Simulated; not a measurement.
# Magnetic order in a calculation of VCl₂O

VCl₂O (space group Immm, No. 71). Collinear spins, PBEsol+U. Red arrows stand for moments up, blue ones for moments down; the arrows' direction in space is only a way to draw them. Other atoms are drawn small. Thin lines mark a cell that repeats in the calculation.

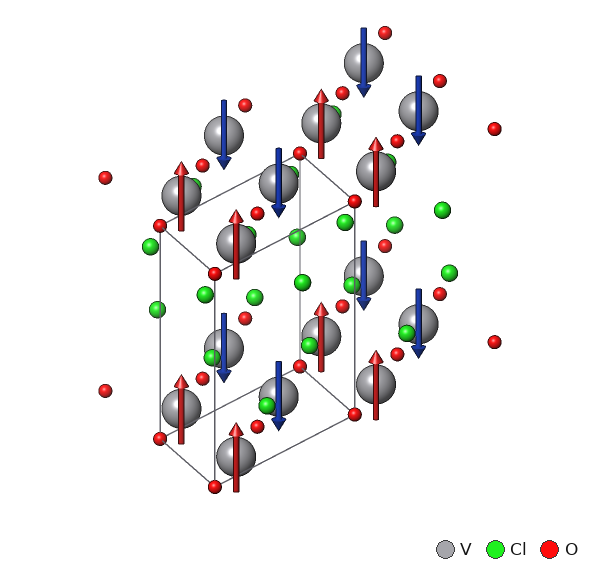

The V atoms carry 0.83 μB each, as the program attributes them to the atoms. Counted once each, as many moments point up as down, so the order is antiferromagnetic; the picture shows some atoms more than once. Seen from any one V atom, both V at 3.52 Å are antiparallel; both V at 3.64 Å are antiparallel; all four V at 5.06 Å are parallel. One run doesn't tell whether another order has a lower energy.

Cost of the run (SCF, PBEsol+U, spin-polarised, VCl2O, 8 atoms, k-mesh 10×10×5, cutoff 420 eV): 38 s of wall time on 4 threads of Arm Neoverse N1, shared host.
